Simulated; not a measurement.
**C₃FN₃Sn: one molecule under many settings**

How do the results and run time of C₃FN₃Sn respond when the settings are drawn wide?

Computed with an electronic-structure code, Gaussian basis. Level: the settings change from run to run.

**1. The geometry**

An earlier PBE0-D4 in a triple-zeta def2 set relaxation fixed the geometry. Sn takes a core potential in def2 sets; no spin-orbit term is included.

SMILES `N#[C][Sn]([F])([C]#N)[C]#N`, 8 atoms, charge 0, spin multiplicity 1.

Atoms are counted from 1 here; the program's logs count them from 0.

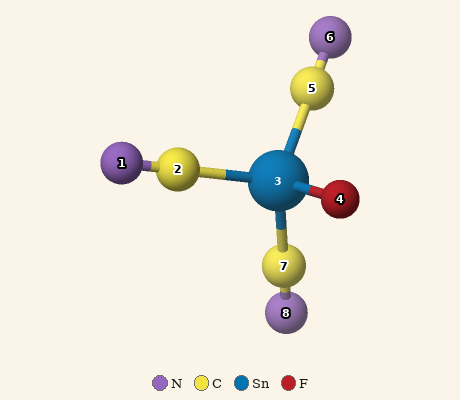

The structure; nitrogen purple, carbon yellow, tin blue, fluorine red; atoms are numbered from 1 in the order of the file.

**2. CAM-B3LYP/def2-TZVP**

Set apart from the defaults: atoms shaken by 0.03 Å, a grid of angular degree 11.

in.yaml

```yaml
crystal:
  periodic: [false, false, false]
  atoms:
    - {symbol: N, position_ang: [2.440794, 0.222543, 1.926381]}
    - {symbol: C, position_ang: [1.632275, 0.153550, 1.136294]}
    - {symbol: Sn, position_ang: [0.197948, 0.054337, -0.338735]}
    - {symbol: F, position_ang: [1.021811, 0.105496, -1.952771]}
    - {symbol: C, position_ang: [-1.161149, 1.604699, -0.151369]}
    - {symbol: N, position_ang: [-1.883865, 2.450888, -0.024228]}
    - {symbol: C, position_ang: [-0.816880, -1.852539, -0.251076]}
    - {symbol: N, position_ang: [-1.337758, -2.827939, -0.175976]}
basis:
  gaussian: {orbitals: def2-TZVP, final_grid: {core_spheres: 5, valence_spheres: 4, degree: 11}}
hamiltonian: {xc: {name: CAM-B3LYP}}
```

Launch:

```
$ dft run in.yaml --threads 4 --pin off --events-out ev --progress --plain --max-ram 11315MiB
```

Log:

```text
Functional definition: CAM-B3LYP
  name "CAM-B3LYP"
  cite "Yanai, Tew & Handy, Chem. Phys. Lett. 393, 51 (2004) doi:10.1016/j.cplett.2004.06.011"
  cite "Iikura, Tsuneda, Yanai & Hirao, J. Chem. Phys. 115, 3540 (2001) doi:10.1063/1.1383587"
  cite "Becke, Phys. Rev. A 38, 3098 (1988) doi:10.1103/PhysRevA.38.3098"
  cite "Lee, Yang & Parr, Phys. Rev. B 37, 785 (1988) doi:10.1103/PhysRevB.37.785"
  cite "Vosko, Wilk & Nusair, Can. J. Phys. 58, 1200 (1980) doi:10.1139/p80-159"
  parameter alpha = 0.19
  parameter beta = 0.46
  parameter omega = 0.33/bohr
  parameter ac = 0.81
  # Exact exchange under (alpha + beta erf(omega r))/r, Becke's under what is left of 1/r.
  exchange = (1 - alpha - beta)*b88_x + beta*b88_x_sr(omega) + alpha*exact_x + beta*exact_x_lr(omega)
  correlation = (1 - ac)*vwn5_c + ac*lyp_c
1593 factors; their error is unknown
348 factors; integrals over basis functions are off by at most 8.1e-6 eV
mean field evaluation 1: about -16112.7944 eV, gradient 8.6e1 eV
mean field evaluation 2: about -16090.1629 eV, gradient 1.4e2 eV
mean field evaluation 4: about -16126.7356 eV, gradient 6.8e0 eV
mean field evaluation 8: about -16126.7848 eV, gradient 1.6e0 eV
mean field evaluation 16: about -16126.8644 eV, gradient 2.2e-3 eV
mean field -16126.86436762 eV, -592.6513343287 hartree, gradient 5.5e-5 eV, S^2 0.000000; 0 other end points of the search recorded, 0 dependent functions left out
reference -16126.86444305 eV, -592.6513371008 hartree; 35, 35 occupied and 232, 232 virtual orbitals, 1593 factors
Total energy: -16126.86444305 eV, -592.6513371008 hartree
```

Run time: 3.8 s. Hardware: 4 threads of Arm Neoverse V1, shared host; peak memory 0.68 GiB.

**3. PBE-QIDH/def2-SVPD**

Options: high accuracy.

in.yaml

```yaml
crystal:
  periodic: [false, false, false]
  atoms:
    - {symbol: N, position_ang: [2.471097, 0.197535, 1.918133]}
    - {symbol: C, position_ang: [1.658567, 0.135325, 1.105505]}
    - {symbol: Sn, position_ang: [0.173689, 0.020018, -0.334490]}
    - {symbol: F, position_ang: [1.007881, 0.159336, -2.019843]}
    - {symbol: C, position_ang: [-1.162853, 1.594324, -0.170246]}
    - {symbol: N, position_ang: [-1.910036, 2.463007, -0.062792]}
    - {symbol: C, position_ang: [-0.799918, -1.807524, -0.271785]}
    - {symbol: N, position_ang: [-1.346428, -2.819020, -0.220382]}
basis:
  gaussian: {orbitals: def2-SVPD}
hamiltonian: {xc: {name: PBE-QIDH}}
accuracy: high
output: {forces: true}
```

The command is unchanged.

Log, shortened:

```text
Functional definition: PBE-QIDH
  name "PBE-QIDH"
  cite "Brémond, Sancho-García, Pérez-Jiménez & Adamo, J. Chem. Phys. 141, 031101 (2014) doi:10.1063/1.4890314"
  cite "Perdew, Burke & Ernzerhof, Phys. Rev. Lett. 77, 3865 (1996) doi:10.1103/PhysRevLett.77.3865"
[...]
3688 factors; integrals over basis functions are off by at most 3.5e-9 eV
[...]
mean field -16085.25906630 eV, -591.1223677063 hartree, gradient 4.0e-8 eV, S^2 0.000000; 0 other end points of the search recorded, 0 dependent functions left out
11 core orbitals not correlated: weight in the atoms' cores, before any rotation towards them, 1.000 or more for the frozen orbitals, at most 0.000 for the correlated occupied ones
reference -16085.25906801 eV, -591.1223677691 hartree; 24, 24 occupied and 140, 140 virtual orbitals, 3688 factors
second order -36.56455531 eV of doubles, -0.00000000 eV of singles
[...]
Total energy: -16097.44725311 eV, -591.5702753102 hartree
Atom 0 at     2.471097     0.197535     1.918133 Å, force     0.917870     0.070103     0.926579 eV/Å
Atom 1 at     1.658567     0.135325     1.105505 Å, force    -0.862732    -0.065618    -0.878433 eV/Å
Atom 2 at     0.173689     0.020018    -0.334490 Å, force    -0.256223    -0.042779     0.517390 eV/Å
Atom 3 at     1.007881     0.159336    -2.019843 Å, force     0.280312     0.046831    -0.566411 eV/Å
Atom 4 at    -1.162853     1.594324    -0.170246 Å, force     0.803357    -0.926988    -0.125227 eV/Å
Atom 5 at    -1.910036     2.463007    -0.062792 Å, force    -0.849461     0.983974     0.127514 eV/Å
Atom 6 at    -0.799918    -1.807524    -0.271785 Å, force     0.588962     1.081168    -0.065369 eV/Å
Atom 7 at    -1.346428    -2.819020    -0.220382 Å, force    -0.622084    -1.146690     0.063957 eV/Å
Dipole moment:     0.033443     0.005682    -0.067260 e Å
```

It took 46 s on 4 threads of Arm Neoverse V1, shared host; peak memory 1.2 GiB.

Largest force 1.306 eV/Å, dipole 0.36 D.

**4. B3LYP/def2-SVP**

Options: charge +1, multiplicity 2, finite nuclei, D3(BJ) with three-body dispersion.

in.yaml, as its differences from that of step 3:

```diff
@@ -12,5 +12,6 @@
 basis:
-  gaussian: {orbitals: def2-SVPD}
-hamiltonian: {xc: {name: PBE-QIDH}}
-accuracy: high
+  gaussian: {orbitals: def2-SVP, nuclear_model: gaussian}
+total_charge: 1
+magnetization: {spin_polarized: true, initial_magnetization: 1}
+hamiltonian: {xc: {name: B3LYP}, dispersion: d3bjatm}
 output: {forces: true}
```

Same command.

Log, shortened:

```text
Functional definition: B3LYP
  name "B3LYP"
  cite "Stephens, Devlin, Chabalowski & Frisch, J. Phys. Chem. 98, 11623 (1994) doi:10.1021/j100096a001"
  cite "Becke, Phys. Rev. A 38, 3098 (1988) doi:10.1103/PhysRevA.38.3098"
  cite "Lee, Yang & Parr, Phys. Rev. B 37, 785 (1988) doi:10.1103/PhysRevB.37.785"
  cite "Vosko, Wilk & Nusair, Can. J. Phys. 58, 1200 (1980) doi:10.1139/p80-159"
[...]
1332 factors; integrals over basis functions are off by at most 7.3e-4 eV
[...]
mean field -16107.97548411 eV, -591.9571806632 hartree, gradient 4.9e-6 eV, S^2 0.761788; 20 other end points of the search recorded, 0 dependent functions left out
[...]
reference -16107.97572820 eV, -591.9571896332 hartree; 35, 34 occupied and 89, 90 virtual orbitals, 1332 factors
Total energy: -16108.39516770 eV, -591.9726037507 hartree
Atom 0 at     2.471097     0.197535     1.918133 Å, force     1.630547     0.005316     1.557496 eV/Å
Atom 1 at     1.658567     0.135325     1.105505 Å, force    -1.272059     0.200933    -1.008950 eV/Å
Atom 2 at     0.173689     0.020018    -0.334490 Å, force     0.440666    -0.335676    -0.312137 eV/Å
Atom 3 at     1.007881     0.159336    -2.019843 Å, force     0.266593     0.058104    -0.557996 eV/Å
Atom 4 at    -1.162853     1.594324    -0.170246 Å, force     0.289045    -0.520815     0.218978 eV/Å
Atom 5 at    -1.910036     2.463007    -0.062792 Å, force    -0.858065     1.061766     0.033229 eV/Å
Atom 6 at    -0.799918    -1.807524    -0.271785 Å, force     0.459955     1.569212    -0.038822 eV/Å
Atom 7 at    -1.346428    -2.819020    -0.220382 Å, force    -0.956682    -2.038839     0.108202 eV/Å
Dipole moment:    -0.275984     0.072044     0.390988 e Å
```

It took 56 s on 4 threads of Arm Neoverse V1, shared host; peak memory 0.64 GiB.

Largest force 2.255 eV/Å, ⟨S²⟩ 0.762.

**5. r2SCAN50/def2-mTZVPP**

This run has charge +1, multiplicity 2, restricted open-shell orbitals, atoms shaken by 0.08 Å, D3(BJ) with three-body dispersion.

in.yaml

```yaml
crystal:
  periodic: [false, false, false]
  atoms:
    - {symbol: N, position_ang: [2.414248, 0.145705, 1.884064]}
    - {symbol: C, position_ang: [1.808743, 0.164497, 1.143303]}
    - {symbol: Sn, position_ang: [0.166659, 0.046204, -0.352959]}
    - {symbol: F, position_ang: [1.054488, 0.131503, -1.850270]}
    - {symbol: C, position_ang: [-1.105023, 1.444286, -0.051887]}
    - {symbol: N, position_ang: [-1.846076, 2.631438, -0.050733]}
    - {symbol: C, position_ang: [-0.894380, -1.816619, -0.310420]}
    - {symbol: N, position_ang: [-1.335789, -2.628934, -0.252458]}
basis:
  gaussian: {orbitals: def2-mTZVPP}
total_charge: 1
magnetization: {spin_polarized: false, initial_magnetization: 1}
hamiltonian: {xc: {name: r2SCAN50}, dispersion: d3bjatm}
```

Launched as before.

Log, shortened:

```text
Functional definition: r2SCAN50
  name "r2SCAN50"
  cite "Bursch, Neugebauer, Ehlert & Grimme, J. Chem. Phys. 156, 134105 (2022) doi:10.1063/5.0086040"
  cite "Furness, Kaplan, Ning, Perdew & Sun, J. Phys. Chem. Lett. 11, 8208 (2020) doi:10.1021/acs.jpclett.0c02405"
  cite "Furness, Kaplan, Ning, Perdew & Sun, J. Phys. Chem. Lett. 11, 9248 (2020) doi:10.1021/acs.jpclett.0c03077"
  parent r2scan
[...]
1877 factors; their error is unknown
[...]
mean field -16098.10871460 eV, -591.5945835715 hartree, gradient 7.7e-6 eV, S^2 0.750000; 4 other end points of the search recorded, 0 dependent functions left out
reference -16098.10872277 eV, -591.5945838717 hartree; 35, 34 occupied and 154, 155 virtual orbitals, 1877 factors
Total energy: -16098.20142256 eV, -591.5979905261 hartree
```

It took 67 s on 4 threads of Arm Neoverse V1, shared host; peak memory 1.3 GiB.

**6. wB97M-V/def2-TZVPP**

This run has charge +1, multiplicity 2, atoms shaken by 0.08 Å.

in.yaml

```yaml
crystal:
  periodic: [false, false, false]
  atoms:
    - {symbol: N, position_ang: [2.431483, 0.242979, 1.913335]}
    - {symbol: C, position_ang: [1.757955, 0.044460, 1.211194]}
    - {symbol: Sn, position_ang: [0.204948, -0.078103, -0.174175]}
    - {symbol: F, position_ang: [0.994375, 0.320913, -2.064858]}
    - {symbol: C, position_ang: [-1.161314, 1.496520, -0.205914]}
    - {symbol: N, position_ang: [-1.913064, 2.495317, -0.082227]}
    - {symbol: C, position_ang: [-0.766768, -1.883715, -0.433384]}
    - {symbol: N, position_ang: [-1.421724, -2.809686, -0.206489]}
basis:
  gaussian: {orbitals: def2-TZVPP}
total_charge: 1
magnetization: {spin_polarized: true, initial_magnetization: 1}
hamiltonian: {xc: {name: wB97M-V}}
output: {forces: true}
```

The command is unchanged.

Log, shortened:

```text
Functional definition: wB97M-V
  name "wB97M-V"
  cite "Mardirossian & Head-Gordon, J. Chem. Phys. 144, 214110 (2016) doi:10.1063/1.4952647"
  cite "Becke, J. Chem. Phys. 107, 8554 (1997) doi:10.1063/1.475007"
  cite "Vydrov & Van Voorhis, J. Chem. Phys. 133, 244103 (2010) doi:10.1063/1.3521275"
  # Of w^i u^j: cxij and so on, Table III.
[...]
  gx(w, u) = 1 - cx + cx01*u + cx10*w
  gss(w, u) = css00 + css04*u^4 + css10*w + css20*w^2 + css43*w^4*u^3
  gos(w, u) = cos00 + cos10*w + (cos20 + cos21*u)*w^2 + (cos60 + cos61*u)*w^6
[...]
      + integral(e_c_pw_mod_opposite_spin*gos(b97_w_opposite, b97_u_opposite)) + vv10(b, c)
1593 factors; their error is unknown
316 factors; integrals over basis functions are off by at most 1.6e-5 eV
[...]
mean field -16111.94367387 eV, -592.1030089472 hartree, gradient 9.1e-8 eV, S^2 0.758152; 6 other end points of the search recorded, 0 dependent functions left out
[...]
reference -16111.94372682 eV, -592.1030108929 hartree; 35, 34 occupied and 232, 233 virtual orbitals, 1593 factors
Total energy: -16111.94372682 eV, -592.1030108929 hartree
Atom 0 at     2.431483     0.242979     1.913335 Å, force    22.475630     6.414473    23.286955 eV/Å
Atom 1 at     1.757955     0.044460     1.211194 Å, force   -23.479575    -6.121845   -23.811637 eV/Å
Atom 2 at     0.204948    -0.078103    -0.174175 Å, force     3.537575    -2.258138    -2.924788 eV/Å
Atom 3 at     0.994375     0.320913    -2.064858 Å, force    -1.528055    -0.211415     3.141722 eV/Å
Atom 4 at    -1.161314     1.496520    -0.205914 Å, force    -3.540265     4.926272     0.501954 eV/Å
Atom 5 at    -1.913064     2.495317    -0.082227 Å, force     2.505095    -3.423680    -0.565497 eV/Å
Atom 6 at    -0.766768    -1.883715    -0.433384 Å, force    -0.386026     0.200139     0.688476 eV/Å
Atom 7 at    -1.421724    -2.809686    -0.206489 Å, force     0.415621     0.474194    -0.317187 eV/Å
Dipole moment:    -0.989806     1.033253     0.171849 e Å
```

Wall time 3.9 min (4 threads of Arm Neoverse V1, shared host); peak memory 1.9 GiB.

Largest force 33.996 eV/Å, ⟨S²⟩ 0.758.

**7. B3LYP5/def2-TZVPP**

This run has atoms shaken by 0.15 Å.

in.yaml

```yaml
crystal:
  periodic: [false, false, false]
  atoms:
    - {symbol: N, position_ang: [2.648830, 0.112993, 2.139708]}
    - {symbol: C, position_ang: [2.003747, 0.459946, 1.136673]}
    - {symbol: Sn, position_ang: [0.439424, 0.005247, -0.198511]}
    - {symbol: F, position_ang: [0.996415, 0.213378, -1.865777]}
    - {symbol: C, position_ang: [-1.410931, 1.420834, -0.067440]}
    - {symbol: N, position_ang: [-1.922240, 2.329559, -0.019877]}
    - {symbol: C, position_ang: [-0.861750, -2.025669, -0.254677]}
    - {symbol: N, position_ang: [-1.246968, -2.785388, 0.102040]}
basis:
  gaussian: {orbitals: def2-TZVPP}
hamiltonian: {xc: {name: B3LYP5}}
output: {forces: true}
```

Launched as before.

Log, shortened:

```text
Functional definition: B3LYP5
  name "B3LYP5"
  cite "Stephens, Devlin, Chabalowski & Frisch, J. Phys. Chem. 98, 11623 (1994) doi:10.1021/j100096a001"
  cite "Becke, Phys. Rev. A 38, 3098 (1988) doi:10.1103/PhysRevA.38.3098"
  cite "Lee, Yang & Parr, Phys. Rev. B 37, 785 (1988) doi:10.1103/PhysRevB.37.785"
  cite "Vosko, Wilk & Nusair, Can. J. Phys. 58, 1200 (1980) doi:10.1139/p80-159"
[...]
1593 factors; their error is unknown
[...]
mean field -16118.06969801 eV, -592.3281361817 hartree, gradient 6.3e-5 eV, S^2 0.000000; 0 other end points of the search recorded, 0 dependent functions left out
[...]
reference -16118.06997884 eV, -592.3281465020 hartree; 35, 35 occupied and 232, 232 virtual orbitals, 1593 factors
Total energy: -16118.06997884 eV, -592.3281465020 hartree
Atom 0 at     2.648830     0.112993     2.139708 Å, force    -3.843512     2.388034    -6.249522 eV/Å
Atom 1 at     2.003747     0.459946     1.136673 Å, force     3.430857    -2.818862     6.178835 eV/Å
Atom 2 at     0.439424     0.005247    -0.198511 Å, force    -5.227888    -1.066176     3.641372 eV/Å
Atom 3 at     0.996415     0.213378    -1.865777 Å, force     1.639043     0.519746    -4.190479 eV/Å
Atom 4 at    -1.410931     1.420834    -0.067440 Å, force    11.872044   -17.440070    -0.776129 eV/Å
Atom 5 at    -1.922240     2.329559    -0.019877 Å, force    -9.751465    16.443768     0.852568 eV/Å
Atom 6 at    -0.861750    -2.025669    -0.254677 Å, force    27.527996    51.992829   -22.349292 eV/Å
Atom 7 at    -1.246968    -2.785388     0.102040 Å, force   -25.647076   -50.019269    22.892646 eV/Å
Dipole moment:     0.654734     0.059043    -0.119902 e Å
```

Run time: 7.5 s. Hardware: 4 threads of Arm Neoverse V1, shared host; peak memory 0.83 GiB.

Largest force 62.933 eV/Å, dipole 3.21 D.

**8. B97/def2-SVPD**

Options: a grid of angular degree 11, high accuracy, the search for lower states set to light.

in.yaml

```yaml
crystal:
  periodic: [false, false, false]
  atoms:
    - {symbol: N, position_ang: [2.471097, 0.197535, 1.918133]}
    - {symbol: C, position_ang: [1.658567, 0.135325, 1.105505]}
    - {symbol: Sn, position_ang: [0.173689, 0.020018, -0.334490]}
    - {symbol: F, position_ang: [1.007881, 0.159336, -2.019843]}
    - {symbol: C, position_ang: [-1.162853, 1.594324, -0.170246]}
    - {symbol: N, position_ang: [-1.910036, 2.463007, -0.062792]}
    - {symbol: C, position_ang: [-0.799918, -1.807524, -0.271785]}
    - {symbol: N, position_ang: [-1.346428, -2.819020, -0.220382]}
basis:
  gaussian: {orbitals: def2-SVPD, final_grid: {core_spheres: 5, valence_spheres: 4, degree: 11}}
hamiltonian: {xc: {name: B97}}
accuracy: high
scf: {lower_state_search: light}
output: {forces: true}
```

Same command.

Log, shortened:

```text
Functional definition: B97
  name "B97"
  cite "Becke, J. Chem. Phys. 107, 8554 (1997) doi:10.1063/1.475007"
[...]
      + integral(e_c_pw_opposite_spin*poly(b97_u_opposite, cos0, cos1, cos2))
3688 factors; integrals over basis functions are off by at most 3.5e-9 eV
[...]
mean field -16116.79082741 eV, -592.2811385543 hartree, gradient 7.2e-8 eV, S^2 0.000000; 0 other end points of the search recorded, 0 dependent functions left out
[...]
reference -16116.79083029 eV, -592.2811386599 hartree; 35, 35 occupied and 140, 140 virtual orbitals, 3688 factors
Total energy: -16116.79083029 eV, -592.2811386599 hartree
Atom 0 at     2.471097     0.197535     1.918133 Å, force     1.013907     0.075440     1.091668 eV/Å
Atom 1 at     1.658567     0.135325     1.105505 Å, force    -0.648973    -0.044580    -0.821547 eV/Å
Atom 2 at     0.173689     0.020018    -0.334490 Å, force    -0.496743    -0.081150     0.941345 eV/Å
Atom 3 at     1.007881     0.159336    -2.019843 Å, force     0.596803     0.100576    -1.234984 eV/Å
Atom 4 at    -1.162853     1.594324    -0.170246 Å, force     0.701013    -0.768765    -0.070289 eV/Å
Atom 5 at    -1.910036     2.463007    -0.062792 Å, force    -0.970401     1.089831     0.092412 eV/Å
Atom 6 at    -0.799918    -1.807524    -0.271785 Å, force     0.522440     0.901933    -0.020573 eV/Å
Atom 7 at    -1.346428    -2.819020    -0.220382 Å, force    -0.718046    -1.273285     0.021968 eV/Å
Dipole moment:     0.035682     0.006077    -0.072697 e Å
```

It took 11 s on 4 threads of Arm Neoverse V1, shared host; peak memory 1 GiB.

Largest force 1.492 eV/Å, dipole 0.39 D.

**9. B97/def2-TZVPP**

in.yaml, as its differences from that of step 8:

```diff
@@ -12,6 +12,3 @@
 basis:
-  gaussian: {orbitals: def2-SVPD, final_grid: {core_spheres: 5, valence_spheres: 4, degree: 11}}
+  gaussian: {orbitals: def2-TZVPP}
 hamiltonian: {xc: {name: B97}}
-accuracy: high
-scf: {lower_state_search: light}
-output: {forces: true}
```

Launched as before.

Log, shortened:

```text
Functional definition: B97
  name "B97"
  cite "Becke, J. Chem. Phys. 107, 8554 (1997) doi:10.1063/1.475007"
[...]
      + integral(e_c_pw_opposite_spin*poly(b97_u_opposite, cos0, cos1, cos2))
1593 factors; their error is unknown
[...]
mean field -16128.82686560 eV, -592.7234547992 hartree, gradient 3.7e-5 eV, S^2 0.000000; 0 other end points of the search recorded, 0 dependent functions left out
reference -16128.82689413 eV, -592.7234558479 hartree; 35, 35 occupied and 232, 232 virtual orbitals, 1593 factors
Total energy: -16128.82689413 eV, -592.7234558479 hartree
```

It took 8 s on 4 threads of Arm Neoverse V1, shared host; peak memory 0.65 GiB.

**10. All runs side by side**

```csv
level,charge,multiplicity,geometry,functions,energy (eV),time
CAM-B3LYP/def2-TZVP,0,1,shaken,267,-16126.864,3.8 s
PBE-QIDH/def2-SVPD,0,1,relaxed,175,-16097.447,46 s
B3LYP/def2-SVP,1,2,relaxed,124,-16108.395,56 s
r2SCAN50/def2-mTZVPP,1,2,shaken,189,-16098.201,67 s
wB97M-V/def2-TZVPP,1,2,shaken,267,-16111.944,3.9 min
B3LYP5/def2-TZVPP,0,1,shaken,267,-16118.070,7.5 s
B97/def2-SVPD,0,1,relaxed,175,-16116.791,11 s
B97/def2-TZVPP,0,1,relaxed,267,-16128.827,8 s
```

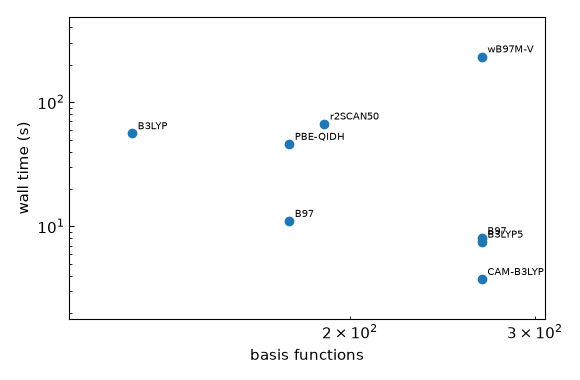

Wall time against the number of basis functions (shared host).

**11. Summary of results**

| quantity | value |
| --- | --- |
| runs | 8 |
| quickest | CAM-B3LYP/def2-TZVP, 3.8 s |
| slowest | wB97M-V/def2-TZVPP, 3.9 min |
| spread of total energies, same state and geometry | 31.4 eV |
| dipole, same state and geometry | 0.36 to 0.39 D |

In words: wB97M-V/def2-TZVPP took 62 times as long as CAM-B3LYP/def2-TZVP. The jobs differ in tasks and options as well as level. The totals spread over 31 eV; they can't be compared across methods or bases. At the PBE0-D4/def2-TZVP geometry and in the same state, the sound runs without point charges leave forces up to 1.49 eV/Å (B97/def2-SVPD), against 62.9 eV/Å where the atoms were moved.
